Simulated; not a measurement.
**Run report: Mg₁₂SO₁₂, geometry relaxation (part 1 of 4)**

The run: geometry relaxation of Mg₁₂SO₁₂ (slab, 25 atoms in the cell). Method and program: DFT PBE, scalar-relativistic, plane waves, PAW, PAW set soft_1, spin-polarised.

The structure derives from an entry of the Crystallography Open Database. The input holds or restrains some coordinates. Forces given for the steps count only the free coordinates. Figures and captions count atoms from 1; the log counts them from 0 in places.

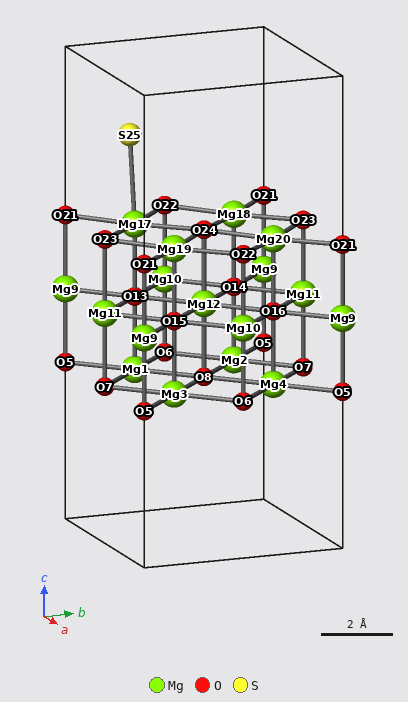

The input geometry (ball-and-stick view of the cell of the calculation, with the vacuum cut short, seen slightly off an axis; atoms are numbered from 1 in the order of the input). An atom can appear more than once, as a periodic image.

### Input
```yaml
crystal:
  lattice:
    - [6.0171792582, 0.0, 0.0]
    - [0.0, 6.0171792582, 0.0]
    - [0.0, 0.0, 19.7799623436]
  atoms:
    - { symbol: Mg, position: [0.25, 0.25, 0.2022248541] }
    - { symbol: Mg, position: [0.25, 0.75, 0.2022248541] }
    - { symbol: Mg, position: [0.75, 0.25, 0.2022248541] }
    - { symbol: Mg, position: [0.75, 0.75, 0.2022248541] }
    - { symbol: O, position: [0.0, 0.0, 0.2022248541] }
    - { symbol: O, position: [0.0, 0.5, 0.2022248541] }
    - { symbol: O, position: [0.5, 0.0, 0.2022248541] }
    - { symbol: O, position: [0.5, 0.5, 0.2022248541] }
    - { symbol: Mg, position: [0.0, 0.0, 0.3100331119] }
    - { symbol: Mg, position: [0.0, 0.5, 0.3100331119] }
    - { symbol: Mg, position: [0.5, 0.0, 0.3100331119] }
    - { symbol: Mg, position: [0.5, 0.5, 0.3100331119] }
    - { symbol: O, position: [0.25, 0.25, 0.309540924] }
    - { symbol: O, position: [0.25, 0.75, 0.309540924] }
    - { symbol: O, position: [0.75, 0.25, 0.309540924] }
    - { symbol: O, position: [0.75, 0.75, 0.309540924] }
    - { symbol: Mg, position: [0.25, 0.25, 0.4161289122] }
    - { symbol: Mg, position: [0.25, 0.75, 0.4161289122] }
    - { symbol: Mg, position: [0.75, 0.25, 0.4161289122] }
    - { symbol: Mg, position: [0.75, 0.75, 0.4161289122] }
    - { symbol: O, position: [0.0, 0.0, 0.4186035443] }
    - { symbol: O, position: [0.0, 0.5, 0.4186035443] }
    - { symbol: O, position: [0.5, 0.0, 0.4186035443] }
    - { symbol: O, position: [0.5, 0.5, 0.4186035443] }
    - { symbol: S, position: [0.1875, 0.25, 0.5432585249], spin: 2.0 }
basis:
  ecutwfc: 420
kpoints:
  mp_grid: { grid: [5, 5, 1] }
hamiltonian:
  xc: pbe
  pseudopotentials: { kind: paw, paw: { folder: soft_1 } }
scf:
  occupations: { method: gaussian, width: 0.05 }
output:
  forces: true
  eigenvalues: true
  populations: true
magnetization:
  spin_polarized: true
relax:
  adjacent_minimum: "off"
  f_tol: 0.025
  max_steps: 16
  constraints:
    - { sites: [0, 1, 2, 3, 4, 5, 6, 7, 8, 9, 10, 11, 12, 13, 14, 15, 16, 17, 18, 19, 20, 21, 22, 23] }
    - { sites: [24], fix: xy }
efield:
  axis: 3
  dipole_correction: true
  ramp_width: 0.04
```

Machine: 8 threads of Arm Neoverse N1, 98 GiB of memory available, shared host.

Launch command:
```bash
dft run input.yaml --threads 8 --pin off --max-ram 22528MiB --backend cpu --events-out ev --progress --plain --runs-dir out
```

### Log
```
Engine: dft, aarch64-unknown-linux-gnu
Pseudopotentials: kind: paw
Pseudopotential: Mg, paw, valence charge 10, recommended cutoff 420 eV (normal), [file]
Pseudopotential: O, paw, valence charge 6, recommended cutoff 420 eV (normal), [file]
Pseudopotential: S, paw, valence charge 6, recommended cutoff 420 eV (normal), [file]
Functional definition: PBE
  parameter kappa = 0.804
  parameter beta = 0.06672455060314922
  exchange = pbe_x(kappa = kappa, mu = beta*pi^2/3)
  correlation = pbe_c(beta = beta)
Crystal: 25 atoms, lattice volume = 716.162 Å³
Basis set: ecut = 420 eV, 13951 PW (Γ), exchange–correlation on 90×90×270 points (8 copies of the dense FFT grid, shifted against one another)
Bands: 125, of which v1, the nominal top of the filled ones, is band 99 counted from 1 (98 counted from 0)
Symmetry: 2 space group operations
k-points: 9 of 25 (time reversal used)
Non-local potential: Mg, projectors of the file, l = 0: 3, l = 1: 2, l = 2: 1
Non-local potential: O, projectors of the file, l = 0: 2, l = 1: 2, l = 2: 1
Non-local potential: S, projectors of the file, l = 0: 2, l = 1: 2, l = 2: 1
PAW form: soft (Blöchl's): semilocal exchange-correlation on the pseudo side does not see the compensation charge
PAW one-centre angular grid: Mg, 110 points (default); XC on 64 Gauss nodes
PAW one-centre angular grid: O, 110 points (default); XC on 64 Gauss nodes
PAW one-centre angular grid: S, 110 points (default); XC on 64 Gauss nodes
Initial density: superposition of atomic densities (neutral atoms: chi_scale 0, normalization atom)
Starting moments: Σ|m| = 2 μB on 1 of 25 sites
Initial wavefunctions: pseudopotential atomic-orbital guess
Functional: x = pbe(κ = 0.804, μ = 0.2195149727645171), c = pbe(β = 0.06672455060314922)
SCF iter   1: F=—  HF=-30849.228172 eV  |F-HF|=—  |Δ(HF+E_count)|=         —  Δρ=5.00e-2 (↑4.96e-2 ↓5.00e-2)  dr2=8.40e1  dr2_m=1.21e-1  M=2.000 μB ∫|m|=2.034 μB  β_m=0.30  ethr=3.10e-3  p=0.000 e·Å  D=6.22e-6 V/Å  ΔV_dip=-0.00 eV  dr2_dipole=1.30e-2  V_vac-E_F(+/−)=6.95/6.95 eV  ⟨swp⟩=8.1  Hψ=10089  notcnv=0  defer=169
efield: sawtooth ramp at fractional position 0.8527 (placed from the atoms, in the widest stretch of the axis that holds none; the zero of the levels goes with the place), width 0.0400; the density the first Hamiltonian is built on has a dipole p = 0.000 e·Å; the dipole correction subtracts the counter field D = 6.22e-6 V/Å, which shifts the + side's vacuum level by -0.00 eV against the − side's; the planar-averaged density in the ramp window peaks in size at 9.5e-6 e/Å³
preconditioner: auto → Resta (q_TF=auto, 2.202 Å⁻¹)  ε∞=2.0  [insulator: Δε(μ)=0.554 eV  Ē_g=12.304 eV  σ=0.050 eV  W_gap=1.00  n_scr=128 (ndim 8)  ℏωp=12.3 eV  f_vac=0.553  D(μ)=0.00/eV (n_scr^D=0)  ε∞_Penn≈2.0  vacuum switching on, ρ_ref=1.1e-2 e/Å³]
spin=Collinear: Resta preconditioning applied to the charge; magnetization (m = ρ↑ − ρ↓) channel mixes plain (no charge-response kernel on spin).
SCF iter   2: F=—  HF=-30827.852952 eV  |F-HF|=—  |Δ(HF+E_count)|=    2.14e1  Δρ=1.67e-2 (↑1.57e-2 ↓1.67e-2)  dr2=1.22e1  dr2_m=8.13e-2  M=2.000 μB ∫|m|=2.026 μB  β_m=0.30  ethr=3.10e-3  p=0.042 e·Å  D=1.06e-2 V/Å  ΔV_dip=-0.21 eV  dr2_dipole=1.52e-3  V_vac-E_F(+/−)=6.57/6.78 eV  ⟨swp⟩=3.2  Hψ=4222  notcnv=0  defer=372  κ⁻¹=1.0e0(r=1)
SCF iter   3: F=—  HF=-30825.345566 eV  |F-HF|=—  |Δ(HF+E_count)|=    2.51e0  Δρ=1.45e-2 (↑1.09e-2 ↓1.45e-2)  dr2=2.55e0  dr2_m=1.38e-1  M=2.000 μB ∫|m|=2.040 μB  β_m=0.30  ethr=3.10e-3  p=-0.010 e·Å  D=-2.52e-3 V/Å  ΔV_dip=0.05 eV  dr2_dipole=1.71e-1  V_vac-E_F(+/−)=6.07/6.02 eV  ⟨swp⟩=2.5  Hψ=3512  notcnv=0  defer=371  κ⁻¹=3.5e-2(r=2)
SCF iter   4: F=—  HF=-30825.202740 eV  |F-HF|=—  |Δ(HF+E_count)|=   1.43e-1  Δρ=7.66e-3 (↑7.02e-3 ↓7.66e-3)  dr2=1.43e0  dr2_m=2.86e-2  M=2.000 μB ∫|m|=2.046 μB  β_m=1.00  ethr=1.29e-3  p=-0.260 e·Å  D=-6.56e-2 V/Å  ΔV_dip=1.30 eV  dr2_dipole=1.05e-2  V_vac-E_F(+/−)=6.12/4.83 eV  ⟨swp⟩=3.5  Hψ=2916  notcnv=0  defer=340  κ⁻¹=1.8e-2(r=3)
SCF iter   5: F=—  HF=-30825.129646 eV  |F-HF|=—  |Δ(HF+E_count)|=   7.31e-2  Δρ=2.85e-3 (↑2.85e-3 ↓2.67e-3)  dr2=3.87e-1  dr2_m=1.25e-3  M=2.000 μB ∫|m|=2.064 μB  β_m=0.30  ethr=7.23e-4  p=-0.387 e·Å  D=-9.78e-2 V/Å  ΔV_dip=1.93 eV  dr2_dipole=3.61e-2  V_vac-E_F(+/−)=5.91/3.97 eV  ⟨swp⟩=2.9  Hψ=3121  notcnv=0  defer=358  κ⁻¹=1.1e-3(r=4)
SCF iter   6: F=—  HF=-30825.103094 eV  |F-HF|=—  |Δ(HF+E_count)|=   2.66e-2  Δρ=2.22e-3 (↑1.17e-3 ↓2.22e-3)  dr2=4.33e-2  dr2_m=1.25e-2  M=2.000 μB ∫|m|=2.070 μB  β_m=1.20  ethr=1.95e-4  p=-0.320 e·Å  D=-8.08e-2 V/Å  ΔV_dip=1.60 eV  dr2_dipole=4.59e-4  V_vac-E_F(+/−)=5.79/4.20 eV  ⟨swp⟩=3.2  Hψ=2931  notcnv=0  defer=358
Mixer restart at iter 6: flushing history
spin-set hold released at iteration 6 (site moments contracting): the magnetisation degrees of freedom join the quasi-Newton model from the next iteration; the mixer history was flushed
SCF iter   7: F=—  HF=-30825.111667 eV  |F-HF|=—  |Δ(HF+E_count)|=   8.57e-3  Δρ=1.08e-3 (↑6.14e-4 ↓1.08e-3)  dr2=1.77e-2  dr2_m=1.12e-3  M=2.000 μB ∫|m|=2.081 μB  β_m=1.20  ethr=2.19e-5  p=-0.332 e·Å  D=-8.40e-2 V/Å  ΔV_dip=1.66 eV  dr2_dipole=2.68e-4  V_vac-E_F(+/−)=5.88/4.22 eV  ⟨swp⟩=2.4  Hψ=3365  notcnv=0  defer=355  κ⁻¹=1.0e0(r=1)
density mixer auto → broyden: gapped, with many states about μ (density of states about μ 0.60 of a free-electron gas's, 128 screened modes)
SCF iter   8: F=—  HF=-30825.117799 eV  |F-HF|=—  |Δ(HF+E_count)|=   6.13e-3  Δρ=9.36e-4 (↑5.28e-4 ↓9.36e-4)  dr2=1.18e-2  dr2_m=4.75e-4  M=2.000 μB ∫|m|=2.083 μB  β_m=1.20  ethr=8.92e-6  p=-0.343 e·Å  D=-8.66e-2 V/Å  ΔV_dip=1.71 eV  dr2_dipole=2.66e-4  V_vac-E_F(+/−)=5.89/4.18 eV  ⟨swp⟩=2.1  Hψ=2625  notcnv=0  defer=355  κ⁻¹=2.0e-1(r=2)
SCF iter   9: F=—  HF=-30825.118175 eV  |F-HF|=—  |Δ(HF+E_count)|=   3.76e-4  Δρ=7.59e-4 (↑4.53e-4 ↓7.59e-4)  dr2=8.46e-3  dr2_m=2.45e-4  M=2.000 μB ∫|m|=2.081 μB  β_m=1.20  ethr=5.94e-6  p=-0.332 e·Å  D=-8.39e-2 V/Å  ΔV_dip=1.66 eV  dr2_dipole=2.58e-5  V_vac-E_F(+/−)=5.88/4.22 eV  ⟨swp⟩=2.0  Hψ=2397  notcnv=0  defer=355  κ⁻¹=1.8e-2(r=3)
SCF iter  10: F=—  HF=-30825.118537 eV  |F-HF|=—  |Δ(HF+E_count)|=   3.62e-4  Δρ=3.27e-4 (↑3.27e-4 ↓2.66e-4)  dr2=2.61e-3  dr2_m=8.73e-5  M=2.000 μB ∫|m|=2.083 μB  β_m=1.20  ethr=4.27e-6  p=-0.328 e·Å  D=-8.30e-2 V/Å  ΔV_dip=1.64 eV  dr2_dipole=1.93e-4  V_vac-E_F(+/−)=5.88/4.23 eV  ⟨swp⟩=2.5  Hψ=2852  notcnv=0  defer=357  κ⁻¹=8.5e-3(r=4)
SCF iter  11: F=—  HF=-30825.118912 eV  |F-HF|=—  |Δ(HF+E_count)|=   3.75e-4  Δρ=3.71e-4 (↑6.97e-5 ↓3.71e-4)  dr2=9.15e-4  dr2_m=2.42e-4  M=2.000 μB ∫|m|=2.086 μB  β_m=1.20  ethr=1.32e-6  p=-0.336 e·Å  D=-8.48e-2 V/Å  ΔV_dip=1.68 eV  dr2_dipole=2.45e-5  V_vac-E_F(+/−)=5.87/4.19 eV  ⟨swp⟩=2.5  Hψ=2687  notcnv=0  defer=357  κ⁻¹=1.4e-3(r=5)
SCF iter  12: F=—  HF=-30825.119159 eV  |F-HF|=—  |Δ(HF+E_count)|=   2.46e-4  Δρ=2.57e-4 (↑5.97e-5 ↓2.57e-4)  dr2=4.27e-4  dr2_m=9.42e-5  M=2.000 μB ∫|m|=2.085 μB  β_m=1.20  ethr=4.62e-7  p=-0.333 e·Å  D=-8.42e-2 V/Å  ΔV_dip=1.67 eV  dr2_dipole=2.56e-12  V_vac-E_F(+/−)=5.87/4.20 eV  ⟨swp⟩=2.5  Hψ=2685  notcnv=0  defer=357  κ⁻¹=7.1e-4(r=6)
SCF iter  13: F=—  HF=-30825.119280 eV  |F-HF|=—  |Δ(HF+E_count)|=   1.21e-4  Δρ=1.25e-4 (↑5.43e-5 ↓1.25e-4)  dr2=1.40e-4  dr2_m=1.73e-5  M=2.000 μB ∫|m|=2.086 μB  β_m=1.20  ethr=2.16e-7  p=-0.333 e·Å  D=-8.42e-2 V/Å  ΔV_dip=1.67 eV  dr2_dipole=1.36e-6  V_vac-E_F(+/−)=5.87/4.21 eV  ⟨swp⟩=2.5  Hψ=2987  notcnv=0  defer=357  κ⁻¹=3.0e-4(r=7)
SCF iter  14: F=—  HF=-30825.119381 eV  |F-HF|=—  |Δ(HF+E_count)|=   1.01e-4  Δρ=3.69e-5 (↑2.11e-5 ↓3.69e-5)  dr2=1.85e-5  dr2_m=2.17e-6  M=2.000 μB ∫|m|=2.086 μB  β_m=1.20  ethr=7.09e-8  p=-0.335 e·Å  D=-8.46e-2 V/Å  ΔV_dip=1.67 eV  dr2_dipole=7.71e-7  V_vac-E_F(+/−)=5.87/4.20 eV  ⟨swp⟩=3.1  Hψ=3037  notcnv=0  defer=357  κ⁻¹=5.9e-5(r=8)
SCF iter  15: F=-30825.119401 eV  HF=-30825.119401 eV  |F-HF|=8.58e-8  |Δ(HF+E_count)|=   2.05e-5  Δρ=7.30e-6 (↑7.09e-6 ↓7.30e-6)  dr2=1.46e-6  dr2_m=6.37e-8  M=2.000 μB ∫|m|=2.086 μB  ethr=7.89e-9  p=-0.336 e·Å  D=-8.48e-2 V/Å  ΔV_dip=1.68 eV  dr2_dipole=8.46e-9  V_vac-E_F(+/−)=5.87/4.20 eV  ⟨swp⟩=23.7  Hψ=15463  notcnv=0
SCF 1 converged in 15 iterations: F = -30825.119401 eV  dr2 = 1.46e-6
  greatest PAW one-centre occupation: 1.000 electrons in one spin orbital (limit 2), on the Mg atom at site 11 (counted from 0), in its partial waves of l = 0
relax step   1: F+E_penalty+E_count = -30825.11940115 eV  Δ(F+E_penalty+E_count) = +0.000e0 eV  max|allowed force component| = 5.136e-2 eV/Å  Δτ_max = 0.0000 Å  (15 SCF iters, dr2 threshold 1.56e-5 eV, accepted)
Initial density: handed on by an earlier stage of this run
Starting moments: Σ|m| = 2 μB on 1 of 25 sites; this step starts from the density that it was given
Initial wavefunctions: those handed on with the density
iter 1 solved again at ethr=1.20e-7 eV; its pass at ethr=3.10e-3 eV (dr2=2.38e-4 eV) is discarded
```
